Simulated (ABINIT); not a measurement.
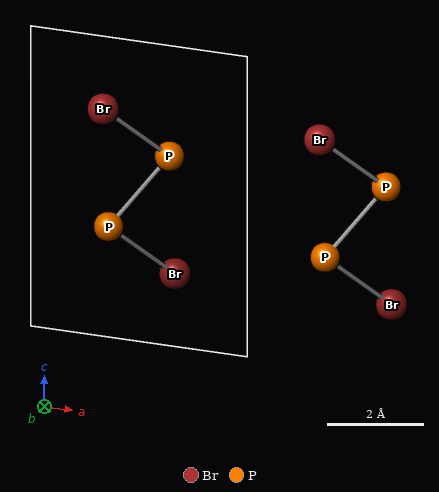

Figure 1. The structure (ball-and-stick view of the cell of the calculation, repeated 2 × 1 × 1, along the b axis). An atom can appear more than once, as a periodic image. Near neighbours in the periodic cell (some may lie outside the picture): Br has 1 P at 2.25 Å; P has 1 Br at 2.25 Å and 1 P at 2.05 Å.

## Run report: PBr, effective mass calculation (part 1 of 2)

- system: PBr (P-1, 4 atoms in the cell)
- method: Kohn-Sham DFT of a periodic cell, PBE, PseudoDojo NC SR PBE v0.4.1 standard, no spin polarisation (ABINIT 10.8.3)

The structure derives from a Materials Project entry. Some settings of this run were made unusual or wrong on purpose.

What the program printed:
```
.Version 10.8.3 of ABINIT
 DATASET    1 : space group P-1 (#  2); Bravais aP (primitive triclinic)
================================================================================
 Values of the parameters that define the memory need for DATASET  1.
     intxc =       0    ionmov =       0      iscf =       7    lmnmax =       6
     lnmax =       6     mgfft =      54  mpssoang =       3    mqgrid =    3001
     natom =       4  nloc_mem =       1    nspden =       1   nspinor =       1
    nsppol =       1      nsym =       2    n1xccc =    2501    ntypat =       2
    occopt =       1   xclevel =       2
       mpw =        5707          nfft =      116640          nkpt =          36
================================================================================
================================================================================

 DATASET    2 : space group P-1 (#  2); Bravais aP (primitive triclinic)
================================================================================
 Values of the parameters that define the memory need for DATASET  2.
     intxc =       0    ionmov =       0      iscf =      -2    lmnmax =       6
     lnmax =       6     mgfft =      54  mpssoang =       3    mqgrid =    3001
     natom =       4  nloc_mem =       1    nspden =       1   nspinor =       1
    nsppol =       1      nsym =       2    n1xccc =    2501    ntypat =       2
    occopt =       1   xclevel =       2
       mpw =        5694          nfft =      116640          nkpt =           1
================================================================================
================================================================================

 DATASET    3 : space group P-1 (#  2); Bravais aP (primitive triclinic)
================================================================================
 Values of the parameters that define the memory need for DATASET  3 (RF).
     intxc =       0      iscf =      -3    lmnmax =      18     lnmax =       6
     mgfft =      54  mpssoang =       3    mqgrid =    3001     natom =       4
  nloc_mem =       1    nspden =       1   nspinor =       1    nsppol =       1
      nsym =       2    n1xccc =    2501    ntypat =       2    occopt =       1
   xclevel =       2
      nfft =      116640          nkpt =           1
================================================================================
================================================================================

--------------------------------------------------------------------------------
------------- Echo of variables that govern the present computation ------------
--------------------------------------------------------------------------------
 -outvars: echo values of preprocessed input variables --------
            acell      1.8897261259E+00  1.8897261259E+00  1.8897261259E+00 Bohr
              amu      7.99040000E+01  3.09737620E+01
          chkprim           0
      chksymtnons           0
           diemac      6.00000000E+00
             ecut      2.30000000E+01 Hartree
           getden1          0
           getden2          1
           getden3          1
           getwfk1          0
           getwfk2          0
           getwfk3          2
             iscf1          7
             iscf2         -2
             iscf3         -3
              ixc          11
           jdtset        1    2    3
           kptopt1          1
           kptopt2          0
           kptopt3          0
         kptrlatt        4    0    0      0    4    0      0    0    4
          kptrlen1     3.73301261E+01
          kptrlen2     3.00000000E+01
          kptrlen3     3.00000000E+01
            natom           4
            nband1         12
            nband2         18
            nband3         18
           nbdbuf1          0
           nbdbuf2          2
           nbdbuf3          2
           ndtset           3
            ngfft          45      48      54
             nkpt1         36
             nkpt2          1
             nkpt3          1
             nqpt1          0
             nqpt2          0
             nqpt3          1
            nstep1         50
            nstep2        200
            nstep3        200
             nsym           2
           ntypat           2
        optdriver1          0
        optdriver2          0
        optdriver3          1
           prtden1          1
           prtden2          1
           prtden3          0
        prtebands           0
           prteig           0
            prtwf1          0
            prtwf2          1
            prtwf3          0
           rfelfd1          0
           rfelfd2          0
           rfelfd3          2
            rprim      4.9385630000E+00  0.0000000000E+00  0.0000000000E+00
                      -2.0623900000E+00  5.1944970000E+00  0.0000000000E+00
                      -6.9678100000E-01 -6.5376500000E-01  6.2332560000E+00
           shiftk1     0.00000000E+00  0.00000000E+00  0.00000000E+00
           shiftk2     5.00000000E-01  5.00000000E-01  5.00000000E-01
           shiftk3     5.00000000E-01  5.00000000E-01  5.00000000E-01
          spgroup           2
           tolsym      1.00000000E-06
           tolvrs1     1.00000000E-14
           tolvrs2     0.00000000E+00
           tolvrs3     0.00000000E+00
           tolwfr1     0.00000000E+00
           tolwfr2     1.00000000E-05
           tolwfr3     1.00000000E-20
            typat      1  1  2  2
           useylm1          0
           useylm2          0
           useylm3          1
           xangst      1.3555673388E+00  4.2826570871E+00  1.5131602935E+00
                       8.2382466123E-01  2.5807491288E-01  4.7200957065E+00
                       1.6932665389E+00  2.1828910929E+00  3.9386137020E+00
                       4.8612546112E-01  2.3578409071E+00  2.2946422980E+00
            xcart      2.5616510155E+00  8.0930489858E+00  2.8594585394E+00
                       1.5568029855E+00  4.8769090531E-01  8.9196881733E+00
                       3.1998100166E+00  4.1250663283E+00  7.4429012125E+00
                       9.1864398435E-01  4.4556735629E+00  4.3362455002E+00
             xred      6.6579800000E-01  8.5501300000E-01  2.4275600000E-01
                       3.3420200000E-01  1.4498700000E-01  7.5724400000E-01
                       6.4072000000E-01  4.9975700000E-01  6.3187100000E-01
                       3.5928000000E-01  5.0024300000E-01  3.6812900000E-01
            znucl       35.00000   15.00000

================================================================================

 chkinp: Checking input parameters for consistency, jdtset=   1.

 chkinp: Checking input parameters for consistency, jdtset=   2.

 chkinp: Checking input parameters for consistency, jdtset=   3.

================================================================================
== DATASET  1 ==================================================================

--- !DatasetInfo
iteration_state: {dtset: 1, }
dimensions: {natom: 4, nkpt: 36, mband: 12, nsppol: 1, nspinor: 1, nspden: 1, mpw: 5707, }
cutoff_energies: {ecut:  23.0, pawecutdg:  -1.0, }
electrons: {nelect:   2.40000000E+01, charge:   0.00000000E+00, occopt:   1.00000000E+00, tsmear:   1.00000000E-02, }
meta: {optdriver: 0, ionmov: 0, optcell: 0, iscf: 7, paral_kgb: 0, }
...

 Exchange-correlation functional for the present dataset will be:
  GGA: Perdew-Burke-Ernzerhof functional - ixc=11
  J.P.Perdew, K.Burke, M.Ernzerhof, PRL 77, 3865 (1996)

 Real(R)+Recip(G) space primitive vectors, cartesian coordinates (Bohr,Bohr^-1):
 R(1)=  9.3325315  0.0000000  0.0000000  G(1)=  0.1071521  0.0425430  0.0164400
 R(2)= -3.8973523  9.8161767  0.0000000  G(2)=  0.0000000  0.1018727  0.0106847
 R(3)= -1.3167253 -1.2354368 11.7791467  G(3)=  0.0000000  0.0000000  0.0848958
 Unit cell volume ucvol=  1.0790850E+03 bohr^3
 Angles (23,13,12)=  9.31862617E+01  9.63437860E+01  1.11654742E+02 degrees

 getcut: wavevector=  0.0000  0.0000  0.0000  ngfft=  45  48  54
         ecut(hartree)=     23.000   => boxcut(ratio)=   2.09973

--- Pseudopotential description ------------------------------------------------
- pspini: atom type   1  psp file is ./Br.upf
  35.00000   7.00000  171031                  znucl, zion, pspdat
12 -101130 2 -1 1098                          pspcod,pspxc,lmax,lloc,mmax
     nproj     2     2     2

- pspini: atom type   2  psp file is ./P.upf
  15.00000   5.00000  171031                  znucl, zion, pspdat
12 -101130 2 -1 1298                          pspcod,pspxc,lmax,lloc,mmax
     nproj     2     2     2

   9.45969353E+02                                ecore*ucvol(ha*bohr**3)
--------------------------------------------------------------------------------

================================================================================

--- !BeginCycle
iteration_state: {dtset: 1, }
solver: {iscf: 7, nstep: 50, nline: 4, wfoptalg: 0, }
tolerances: {tolvrs: 1.00E-14, }
...

     iter   Etot(hartree)      deltaE(h)  residm     vres2
 ETOT  1  -45.233324237928    -4.523E+01 3.652E-02 6.495E+01
 ETOT  2  -45.313825980415    -8.050E-02 2.870E-02 2.878E+01
 ETOT  3  -45.318626475601    -4.800E-03 7.714E-03 3.792E-01
 ETOT  4  -45.318796649326    -1.702E-04 4.938E-04 3.819E-02
 ETOT  5  -45.318807737241    -1.109E-05 4.814E-05 4.455E-03
 ETOT  6  -45.318808818774    -1.082E-06 2.772E-06 3.833E-04
 ETOT  7  -45.318808913950    -9.518E-08 5.814E-07 2.918E-05
 ETOT  8  -45.318808923999    -1.005E-08 3.329E-08 1.103E-06
 ETOT  9  -45.318808925025    -1.026E-09 8.411E-09 1.547E-07
 ETOT 10  -45.318808925146    -1.210E-10 4.682E-10 5.992E-09
 ETOT 11  -45.318808925160    -1.462E-11 1.263E-10 5.497E-10
 ETOT 12  -45.318808925162    -1.812E-12 7.107E-12 3.962E-11
 ETOT 13  -45.318808925161     5.898E-13 1.978E-12 4.119E-12
 ETOT 14  -45.318808925162    -1.634E-13 1.126E-13 6.409E-13
 ETOT 15  -45.318808925161     4.121E-13 3.176E-14 2.757E-14
 ETOT 16  -45.318808925162    -3.482E-13 1.824E-15 3.289E-15

 At SCF step   16       vres2   =  3.29E-15 < tolvrs=  1.00E-14 =>converged.

 Cartesian components of stress tensor (hartree/bohr^3)
  sigma(1 1)= -4.22962802E-06  sigma(3 2)= -1.69403494E-06
  sigma(2 2)= -6.67957776E-06  sigma(3 1)= -5.82534919E-06
  sigma(3 3)= -7.64891546E-06  sigma(2 1)=  9.39818140E-07

--- !ResultsGS
iteration_state: {dtset: 1, }
comment   : Summary of ground state results
lattice_vectors:
- [  9.3325315,   0.0000000,   0.0000000, ]
- [ -3.8973523,   9.8161767,   0.0000000, ]
- [ -1.3167253,  -1.2354368,  11.7791467, ]
lattice_lengths: [   9.33253,   10.56157,   11.91673, ]
lattice_angles: [ 93.186,  96.344, 111.655, ] # degrees, (23, 13, 12)
lattice_volume:   1.0790850E+03
convergence: {deltae: -3.482E-13, res2:  3.289E-15, residm:  1.824E-15, diffor: null, }
etotal    :  -4.53188089E+01
entropy   :   0.00000000E+00
fermie    :  -2.32200807E-02
cartesian_stress_tensor: # hartree/bohr^3
- [ -4.22962802E-06,   9.39818140E-07,  -5.82534919E-06, ]
- [  9.39818140E-07,  -6.67957776E-06,  -1.69403494E-06, ]
- [ -5.82534919E-06,  -1.69403494E-06,  -7.64891546E-06, ]
pressure_GPa:   1.8200E-01
xred      :
- [  6.6580E-01,   8.5501E-01,   2.4276E-01, Br]
- [  3.3420E-01,   1.4499E-01,   7.5724E-01, Br]
- [  6.4072E-01,   4.9976E-01,   6.3187E-01,  P]
- [  3.5928E-01,   5.0024E-01,   3.6813E-01,  P]
cartesian_forces: # hartree/bohr
- [  8.97411823E-05,  -1.42863877E-03,  -5.18216487E-04, ]
- [ -8.97411823E-05,   1.42863877E-03,   5.18216487E-04, ]
- [  1.32906914E-03,  -4.97700678E-04,   8.29274241E-04, ]
- [ -1.32906914E-03,   4.97700678E-04,  -8.29274241E-04, ]
force_length_stats: {min:   1.52237004E-03, max:   1.64372337E-03, mean:   1.58304670E-03, }
...

 Integrated electronic density in atomic spheres:
 ------------------------------------------------
 Atom  Sphere_radius  Integrated_density
    1        2.00000          4.19994792
    2        2.00000          4.19994792
    3        2.00000          2.70874793
    4        2.00000          2.70874793
================================================================================

 ----iterations are completed or convergence reached----

 Mean square residual over all n,k,spin=   42.716E-19; max=  18.241E-16
 reduced coordinates (array xred) for    4 atoms
       0.665798000000      0.855013000000      0.242756000000
       0.334202000000      0.144987000000      0.757244000000
       0.640720000000      0.499757000000      0.631871000000
       0.359280000000      0.500243000000      0.368129000000
 rms dE/dt=  9.6338E-03; max dE/dt=  1.4374E-02; dE/dt below (all hartree)
    1      -0.000837512413      0.014373523600      0.004457319596
    2       0.000837512413     -0.014373523600     -0.004457319596
    3      -0.012403579639      0.010065368413     -0.008633001780
    4       0.012403579639     -0.010065368413      0.008633001780

 cartesian coordinates (angstrom) at end:
    1      1.35556733876800     4.28265708712100     1.51316029353600
    2      0.82382466123200     0.25807491287900     4.72009570646400
    3      1.69326653887900     2.18289109291400     3.93861370197600
    4      0.48612546112100     2.35784090708600     2.29464229802400

 cartesian forces (hartree/bohr) at end:
    1      0.00008974118228    -0.00142863877054    -0.00051821648675
    2     -0.00008974118228     0.00142863877054     0.00051821648675
    3      0.00132906913900    -0.00049770067786     0.00082927424140
    4     -0.00132906913900     0.00049770067786    -0.00082927424140
 frms,max,avg= 9.1464356E-04 1.4286388E-03   0.000E+00  0.000E+00  0.000E+00 h/b

 cartesian forces (eV/Angstrom) at end:
    1      0.00461467713363    -0.07346355930761    -0.02664776316713
    2     -0.00461467713363     0.07346355930761     0.02664776316713
    3      0.06834348299254    -0.02559279785747     0.04264299602643
    4     -0.06834348299254     0.02559279785747    -0.04264299602643
 frms,max,avg= 4.7032863E-02 7.3463559E-02   0.000E+00  0.000E+00  0.000E+00 e/A
 length scales=  1.889726125908  1.889726125908  1.889726125908 bohr
              =  1.000000000000  1.000000000000  1.000000000000 angstroms
 Fermi (or HOMO) energy (hartree) =  -0.02322   Average Vxc (hartree)=  -0.25059
 Eigenvalues (hartree) for nkpt=  36  k points:
 kpt#   1, nband= 12, wtk=  0.01563, kpt=  0.0000  0.0000  0.0000 (reduced coord)
  -0.57726   -0.56261   -0.42446   -0.28695   -0.16849   -0.16609   -0.12128   -0.10682
  -0.10573   -0.07695   -0.06677   -0.04596
 prteigrs : prtvol=0 or 1, do not print more k-points.

--- !EnergyTerms
iteration_state     : {dtset: 1, }
comment             : Components of total free energy in Hartree
kinetic             :  1.35639115218707E+01
hartree             :  9.65407755325324E+00
xc                  : -1.43125228932118E+01
Ewald energy        : -2.83946288396311E+01
psp_core            :  8.76640241777553E-01
local_psp           : -3.31019477742616E+01
non_local_psp       :  6.39566126504152E+00
total_energy        : -4.53188089251615E+01
total_energy_eV     : -1.23318761387038E+03
band_energy         : -5.39404639129271E+00
...

 Cartesian components of stress tensor (hartree/bohr^3)
  sigma(1 1)= -4.22962802E-06  sigma(3 2)= -1.69403494E-06
  sigma(2 2)= -6.67957776E-06  sigma(3 1)= -5.82534919E-06
  sigma(3 3)= -7.64891546E-06  sigma(2 1)=  9.39818140E-07

-Cartesian components of stress tensor (GPa)         [Pressure=  1.8200E-01 GPa]
- sigma(1 1)= -1.24439953E-01  sigma(3 2)= -4.98402287E-02
- sigma(2 2)= -1.96519963E-01  sigma(3 1)= -1.71387690E-01
- sigma(3 3)= -2.25038862E-01  sigma(2 1)=  2.76504043E-02

================================================================================
== DATASET  2 ==================================================================

--- !DatasetInfo
iteration_state: {dtset: 2, }
dimensions: {natom: 4, nkpt: 1, mband: 18, nsppol: 1, nspinor: 1, nspden: 1, mpw: 5694, }
cutoff_energies: {ecut:  23.0, pawecutdg:  -1.0, }
electrons: {nelect:   2.40000000E+01, charge:   0.00000000E+00, occopt:   1.00000000E+00, tsmear:   1.00000000E-02, }
meta: {optdriver: 0, ionmov: 0, optcell: 0, iscf: -2, paral_kgb: 0, }
...

 mkfilename : getden/=0, take file _DEN from output of DATASET   1.

 Exchange-correlation functional for the present dataset will be:
  GGA: Perdew-Burke-Ernzerhof functional - ixc=11
  J.P.Perdew, K.Burke, M.Ernzerhof, PRL 77, 3865 (1996)
```

Timing: the ABINIT run behind this (4 atoms in its input) took 1.8 min on one thread of Arm Neoverse V2. The command was `abinit run.abi > log 2>&1`. The host was shared with other jobs, which can slow a run.
